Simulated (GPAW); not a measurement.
# A GW run on HgS (P3_221) in GPAW, with inputs changed

What do changed inputs do to GW on HgS (P3_221)?

Calculated with GPAW 26.7.0; PBE and many-body steps on it, plane waves.

### 1. The starting structure

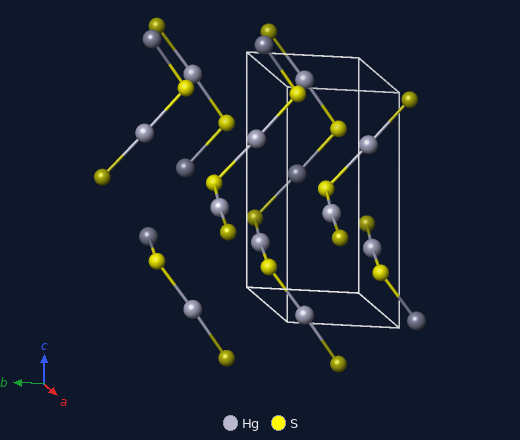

The cell as given, from a free direction (mercury light grey, sulfur yellow). 1×2×1 cells are drawn. Some periodic images of atoms are drawn too.

Structure file:

```
Hg S
1.0
     4.43071    0.00000    0.00000
    -2.21535    3.83711    0.00000
     0.00000    0.00000    9.74559
Hg S
3 3
Direct
  0.24155 0.00000 0.66667
  0.75845 0.75845 0.00000
  0.00000 0.24155 0.33333
  0.54349 0.00000 0.16667
  0.45651 0.45651 0.50000
  0.00000 0.54349 0.83333
```

The cell and positions are those that the Materials Project relaxed with its own functionals (PBE, PBE+U or r2SCAN), kept fixed. Spin-orbit coupling is left out unless a step names it.

### 2. Base

This step: GPAW 26.7.0; G0W0 on PBE, plane waves, PAW.

G0W0 replaces the xc potential by the self-energy, built once from these orbitals. Only a window of levels is corrected, while the sums run over the empty bands that the input names.

run.py reads:

```python
import json
import numpy as np
from gpaw.mpi import world
from gpaw.response.g0w0 import G0W0

gw = G0W0('full.gpw',
    filename='gw',
    kpts=[0, 1],
    bands=(34, 38),
    ecut=30,
    nbands=61,
    integrate_gamma='WS',
    ppa=True)
gw.calculate()
res = {mode: {k: v for k, v in r.items() if k != 'sigma_eskwn'}
       for mode, r in gw.all_results.items()}

if world.rank == 0:
    with open('result.json', 'w') as f:
        json.dump(res, f, default=lambda x: x.tolist())
```

Command:

```bash
$ mpirun -n 4 gpaw python run.py
```

Numbers of over 12 decimals in the logs are rounded to 6 here.

The log of the run:

```text
Using integrator: PointIntegrator
FrequencyGridDescriptor(from 0.000+0.000j to 0.000+27.211j eV, 2 points)
Nonperiodic BCs:  [False False False]
Using integrator: PointIntegrator
FrequencyGridDescriptor(from 0.000+0.000j to 0.000+27.211j eV, 2 points)
Nonperiodic BCs:  [False False False]
  ___  _ _ _
 |   || | | |
 | | || | | |
 |__ ||_____|
 |___|

BZ k-points: Symmetries present (total): 2

  [... matrices ...]
18 k-points: 3 x 3 x 2 Monkhorst-Pack grid + [0.000000,0.000000,1/4]
8 k-points in the irreducible part of the Brillouin zone
       k-points in crystal coordinates                weights
   0:     0.00000000    0.00000000    0.00000000          1/18
   1:     0.00000000    0.00000000    0.50000000          1/18
   2:     0.33333333   -0.33333333    0.00000000          2/18
   3:     0.33333333   -0.33333333    0.50000000          2/18
   4:     0.33333333    0.00000000    0.00000000          4/18
   5:     0.33333333    0.00000000    0.50000000          4/18
   6:     0.33333333    0.33333333    0.00000000          2/18
   7:     0.33333333    0.33333333    0.50000000          2/18

Distributing spins, k-points and bands (1 x 2 x 4) over 4 processes
Number of blocks: 1

Quasi particle states:
k-points (IBZ indices): [0, 1]
Band range: (34, 38)
  [... matrices ...]
Computational parameters:
Plane wave cut-off: 30 eV
Number of bands: 61
Coulomb cutoff: None
Broadening: 0.1 eV

fxc modes: GW
Kernel: RPA
Using Godby-Needs plasmon-pole approximation:
  Fitting energy: i*E0, E0 = 1.000 Hartree
Summing all q:

Calculating screened Coulomb potential
No Coulomb truncation
FrequencyGridDescriptor(from 0.000+0.000j to 0.000+27.211j eV, 2 points)
Removing empty qpoint cache files...

Calculating chi0 body with:
    Ground state adapter containing:
    Number of spins: 1
    Number of kpoints: 18
    Number of irreducible kpoints: 8
    Number of completely occupied states: 36
    Number of partially occupied states: 36
    Occupied states memory: 15.1875 M / cpu

    Linear response parametrization:
    q_c: [0.0, 0.0, 0.0]
    Number of frequency points: 2
    Planewave cutoff: 30.0
    Number of bands: 61
    Number of planewaves: 51
    Broadening (eta): 1e-06
    comm.size: 4
    kncomm.size: 4
    blockcomm.size: 1

    Memory estimate of potentially large arrays:
        chi0_wGG: 0.079376 M / cpu
Integrating chi0 body.

Symmetries of q_c:
    Direct symmetries (Uq -> q): 2
    Indirect symmetries (TUq -> q): 2
In total 4 allowed symmetries.

  [... matrices ...]
8 groups of equivalent kpoints. 55.555556% reduction.

Integral kind: response function
Integrating chi0 head and wings.

Symmetries of q_c:
    Direct symmetries (Uq -> q): 2
    Indirect symmetries (TUq -> q): 2
In total 4 allowed symmetries.

  [... matrices ...]
8 groups of equivalent kpoints. 55.555556% reduction.

Integral kind: response function wings

Calculating chi0 body with:
    Ground state adapter containing:
    Number of spins: 1
    Number of kpoints: 18
    Number of irreducible kpoints: 8
    Number of completely occupied states: 36
    Number of partially occupied states: 36
    Occupied states memory: 15.1875 M / cpu

[... the further q-points ...]

Results:
f:      Occupation numbers
eps:     KS-eigenvalues [eV]
vxc:     KS vxc [eV]
exx:     Exact exchange [eV]
sigma:   Self-energies [eV]
dsigma:  Self-energy derivatives
Z:       Renormalization factors
qp:      QP-energies [eV]

k-point 0 (0): (0.000, 0.000, 0.000)                GW
band       f     eps     vxc     exx   sigma  dsigma       Z      qp
                                                                   GW
  34   1.000   2.929 -16.765 -19.931   3.394  -0.291   0.775   3.106
  35   1.000   2.929 -16.765 -19.931   3.393  -0.291   0.775   3.105
  36   0.000   4.652 -17.660 -14.468  -1.731  -0.240   0.806   5.830
  37   0.000   6.408 -13.493  -9.459  -2.448  -0.230   0.813   7.698

k-point 1 (1): (0.000, 0.000, 0.500)                GW
band       f     eps     vxc     exx   sigma  dsigma       Z      qp
                                                                   GW
  34   1.000   2.940 -16.909 -20.091   3.384  -0.290   0.775   3.097
  35   1.000   2.940 -16.909 -20.091   3.384  -0.290   0.775   3.097
  36   0.000   5.447 -16.869 -13.052  -2.080  -0.242   0.805   6.845
  37   0.000   5.447 -16.869 -13.052  -2.080  -0.242   0.805   6.845
```

The job ended after 19 s (4 MPI ranks of Arm Neoverse V1, shared host; peak memory 1.7 GiB).

This step gave:

| Property | Result |
| --- | --- |
| G0W0 gap on the points computed | 2.724 eV |
| least direct G0W0 gap on the computed points | 2.724 eV |
| Z at the valence top | 0.7747 |
| Z at the conduction bottom | 0.8062 |
| starting gap on the mesh | 1.712 eV |
| k of the valence top | 0, 0, 0 |
| k of the conduction bottom | 0, 0, 0 |

The gap on the mesh goes from 1.71 eV to 2.72 eV, a correction of +1.01 eV.

### 3. Fit frequency of the plasmon pole

Changes to run.py since step 2:

```diff
@@ -9,6 +9,7 @@
     bands=(34, 38),
-    ecut=30,
-    nbands=61,
+    ecut=40,
+    nbands=95,
     integrate_gamma='WS',
-    ppa=True)
+    ppa=True,
+    E0=10.0)
 gw.calculate()
```

Command:

```bash
$ mpirun -n 4 gpaw python run.py
```

The log of the run:

```text
Using integrator: PointIntegrator
FrequencyGridDescriptor(from 0.000+0.000j to 0.000+10.000j eV, 2 points)
Nonperiodic BCs:  [False False False]
Using integrator: PointIntegrator
FrequencyGridDescriptor(from 0.000+0.000j to 0.000+10.000j eV, 2 points)
Nonperiodic BCs:  [False False False]
  ___  _ _ _
 |   || | | |
 | | || | | |
 |__ ||_____|
 |___|

BZ k-points: Symmetries present (total): 2

  [... matrices ...]
18 k-points: 3 x 3 x 2 Monkhorst-Pack grid + [0.000000,0.000000,1/4]
8 k-points in the irreducible part of the Brillouin zone
       k-points in crystal coordinates                weights
   0:     0.00000000    0.00000000    0.00000000          1/18
   1:     0.00000000    0.00000000    0.50000000          1/18
   2:     0.33333333   -0.33333333    0.00000000          2/18
[...]
6:     0.33333333    0.33333333    0.00000000          2/18
   7:     0.33333333    0.33333333    0.50000000          2/18

Distributing spins, k-points and bands (1 x 2 x 4) over 4 processes
Number of blocks: 1

Quasi particle states:
k-points (IBZ indices): [0, 1]
Band range: (34, 38)
  [... matrices ...]
Computational parameters:
Plane wave cut-off: 40 eV
Number of bands: 95
Coulomb cutoff: None
Broadening: 0.1 eV

fxc modes: GW
Kernel: RPA
Using Godby-Needs plasmon-pole approximation:
  Fitting energy: i*E0, E0 = 0.367 Hartree
Summing all q:

Calculating screened Coulomb potential
No Coulomb truncation
FrequencyGridDescriptor(from 0.000+0.000j to 0.000+10.000j eV, 2 points)
Removing empty qpoint cache files...

Calculating chi0 body with:
    Ground state adapter containing:
    Number of spins: 1
    Number of kpoints: 18
    Number of irreducible kpoints: 8
    Number of completely occupied states: 36
    Number of partially occupied states: 36
[...]
q_c: [0.0, 0.0, 0.0]
    Number of frequency points: 2
    Planewave cutoff: 40.0
    Number of bands: 95
    Number of planewaves: 95
    Broadening (eta): 1e-06
    comm.size: 4
    kncomm.size: 4
    blockcomm.size: 1

    Memory estimate of potentially large arrays:
        chi0_wGG: 0.275421 M / cpu
Integrating chi0 body.

Symmetries of q_c:
    Direct symmetries (Uq -> q): 2
    Indirect symmetries (TUq -> q): 2
In total 4 allowed symmetries.

  [... matrices ...]
8 groups of equivalent kpoints. 55.555556% reduction.

Integral kind: response function
Integrating chi0 head and wings.

Symmetries of q_c:
    Direct symmetries (Uq -> q): 2
    Indirect symmetries (TUq -> q): 2
In total 4 allowed symmetries.

  [... matrices ...]
8 groups of equivalent kpoints. 55.555556% reduction.

Integral kind: response function wings

Calculating chi0 body with:
    Ground state adapter containing:
    Number of spins: 1
    Number of kpoints: 18
    Number of irreducible kpoints: 8
    Number of completely occupied states: 36
    Number of partially occupied states: 36
    Occupied states memory: 15.1875 M / cpu

[... the further q-points ...]

Results:
f:      Occupation numbers
eps:     KS-eigenvalues [eV]
vxc:     KS vxc [eV]
exx:     Exact exchange [eV]
sigma:   Self-energies [eV]
dsigma:  Self-energy derivatives
Z:       Renormalization factors
qp:      QP-energies [eV]

k-point 0 (0): (0.000, 0.000, 0.000)                GW
band       f     eps     vxc     exx   sigma  dsigma       Z      qp
                                                                   GW
  34   1.000   2.929 -16.765 -19.931   3.089  -0.326   0.754   2.871
  35   1.000   2.929 -16.765 -19.931   3.089  -0.326   0.754   2.871
  36   0.000   4.652 -17.660 -14.468  -2.013  -0.273   0.785   5.578
[...]
k-point 1 (1): (0.000, 0.000, 0.500)                GW
band       f     eps     vxc     exx   sigma  dsigma       Z      qp
                                                                   GW
[...]
36   0.000   5.447 -16.869 -13.052  -2.445  -0.277   0.783   6.522
  37   0.000   5.447 -16.869 -13.052  -2.445  -0.277   0.783   6.522
```

Run time: 36 s. Hardware: 4 MPI ranks; peak memory 1.7 GiB; 2.4 min of CPU time.

This step gave:

| Property | Result |
| --- | --- |
| G0W0 gap on the points computed | 2.706 eV |
| least direct G0W0 gap on the computed points | 2.706 eV |
| Z at the valence top | 0.7550 |
| Z at the conduction bottom | 0.7855 |
| starting gap on the mesh | 1.712 eV |
| k of the valence top | 0, 0, 0.5 |
| k of the conduction bottom | 0, 0, 0 |

Against G0W0 in GPAW (3×3×2 mesh, 61 bands, screening to 30 eV, Godby-Needs plasmon pole), the gap moves by −0.018 eV.

### 4. No empty band in the sums

Changes to run.py since step 3:

```diff
@@ -10,6 +10,5 @@
     ecut=40,
-    nbands=95,
+    nbands=36,
     integrate_gamma='WS',
-    ppa=True,
-    E0=10.0)
+    ppa=True)
 gw.calculate()
```

Command:

```bash
$ mpirun -n 4 gpaw python run.py
```

The log of the run:

```text
Using integrator: PointIntegrator
FrequencyGridDescriptor(from 0.000+0.000j to 0.000+27.211j eV, 2 points)
Nonperiodic BCs:  [False False False]
Using integrator: PointIntegrator
FrequencyGridDescriptor(from 0.000+0.000j to 0.000+27.211j eV, 2 points)
Nonperiodic BCs:  [False False False]
  ___  _ _ _
 |   || | | |
 | | || | | |
 |__ ||_____|
 |___|

BZ k-points: Symmetries present (total): 2

  [... matrices ...]
18 k-points: 3 x 3 x 2 Monkhorst-Pack grid + [0.000000,0.000000,1/4]
8 k-points in the irreducible part of the Brillouin zone
       k-points in crystal coordinates                weights
   0:     0.00000000    0.00000000    0.00000000          1/18
   1:     0.00000000    0.00000000    0.50000000          1/18
   2:     0.33333333   -0.33333333    0.00000000          2/18
[...]
6:     0.33333333    0.33333333    0.00000000          2/18
   7:     0.33333333    0.33333333    0.50000000          2/18

Distributing spins, k-points and bands (1 x 2 x 4) over 4 processes
Number of blocks: 1

Quasi particle states:
k-points (IBZ indices): [0, 1]
Band range: (34, 38)
  [... matrices ...]
Computational parameters:
Plane wave cut-off: 40 eV
Number of bands: 36
Coulomb cutoff: None
Broadening: 0.1 eV

fxc modes: GW
Kernel: RPA
Using Godby-Needs plasmon-pole approximation:
  Fitting energy: i*E0, E0 = 1.000 Hartree
Summing all q:

Calculating screened Coulomb potential
No Coulomb truncation
FrequencyGridDescriptor(from 0.000+0.000j to 0.000+27.211j eV, 2 points)
Removing empty qpoint cache files...

Calculating chi0 body with:
    Ground state adapter containing:
    Number of spins: 1
    Number of kpoints: 18
    Number of irreducible kpoints: 8
    Number of completely occupied states: 36
    Number of partially occupied states: 36
[...]
q_c: [0.0, 0.0, 0.0]
    Number of frequency points: 2
    Planewave cutoff: 40.0
    Number of bands: 36
    Number of planewaves: 95
    Broadening (eta): 1e-06
    comm.size: 4
    kncomm.size: 4
    blockcomm.size: 1

    Memory estimate of potentially large arrays:
        chi0_wGG: 0.275421 M / cpu
Integrating chi0 body.

Symmetries of q_c:
    Direct symmetries (Uq -> q): 2
    Indirect symmetries (TUq -> q): 2
In total 4 allowed symmetries.

  [... matrices ...]
8 groups of equivalent kpoints. 55.555556% reduction.

Integral kind: response function
Integrating chi0 head and wings.

Symmetries of q_c:
    Direct symmetries (Uq -> q): 2
    Indirect symmetries (TUq -> q): 2
In total 4 allowed symmetries.

  [... matrices ...]
8 groups of equivalent kpoints. 55.555556% reduction.

Integral kind: response function wings

Calculating chi0 body with:
    Ground state adapter containing:
    Number of spins: 1
    Number of kpoints: 18
    Number of irreducible kpoints: 8
    Number of completely occupied states: 36
    Number of partially occupied states: 36
    Occupied states memory: 15.1875 M / cpu

[... the further q-points ...]

Results:
f:      Occupation numbers
eps:     KS-eigenvalues [eV]
vxc:     KS vxc [eV]
exx:     Exact exchange [eV]
sigma:   Self-energies [eV]
dsigma:  Self-energy derivatives
Z:       Renormalization factors
qp:      QP-energies [eV]

k-point 0 (0): (0.000, 0.000, 0.000)                GW
band       f     eps     vxc     exx   sigma  dsigma       Z      qp
                                                                   GW
  34   1.000   2.929 -16.765 -19.931     nan     nan     nan     nan
  35   1.000   2.929 -16.765 -19.931     nan     nan     nan     nan
  36   0.000   4.652 -17.660 -14.468     nan     nan     nan     nan
[...]
k-point 1 (1): (0.000, 0.000, 0.500)                GW
band       f     eps     vxc     exx   sigma  dsigma       Z      qp
                                                                   GW
[...]
36   0.000   5.447 -16.869 -13.052     nan     nan     nan     nan
  37   0.000   5.447 -16.869 -13.052     nan     nan     nan     nan
```

Run time: 10 s. Hardware: 4 MPI ranks; peak memory 1.7 GiB.

The run ended normally, though the input holds a fault or crude settings.

The fault put into this input: no empty band in the sums.

### 5. The runs together

Times are wall times on 4 MPI ranks of Arm Neoverse V1, shared host, good to a factor of about two.

```
                              run   mesh  bands  screening cutoff (eV)  DFT gap (eV)  gap on the mesh (eV)  direct (eV)  time
                             base  3×3×2     61                     30         1.712                 2.724        2.724  19 s
fit frequency of the plasmon pole  3×3×2     95                     40         1.712                 2.706        2.706  36 s
```

### 6. Results

```yaml
base: 2.724 eV
fit_frequency_of_the_plasmon_pole: 2.706 eV
known_limits: not at the basis limit; no spin-orbit coupling; coarse k mesh
```

**Reading.** Fit frequency of the plasmon pole: −0.018 eV against base (keys changed: ecut_chi, nbands and E0; the shift is their joint effect). Bands and cutoff are finite, so the gap is not at the basis limit. The miss can reach some tenths of an eV and take either sign; the mesh is an error of its own. These stock PAW sets were not made for GW. In the G0W0 runs levels were corrected at 2 k points alone, so a gap called «on the mesh» is the least over those, and an edge elsewhere would be missed. The 3×3×2 mesh is coarse for this cell, which bears on the long-range parts of exchange and screening. The many-body steps are scalar-relativistic: spin-orbit coupling is not in them.

[Paths, hosts, dates, memory and timing lines, banners, echoed tables and standing remarks are left out of the program output.]

[Logs are printed without paths, hosts, clocks, repeated set-up lines and the standing remarks that a program may print on its own settings, such as how far it seeks lower states.]

[Runs of the session that timed out or met a known fault of the program may be left out.]

[Hosts, paths, dates, database ids (printed as entryN), source tags and the programs' standing remarks are cut or masked in the printed files.]
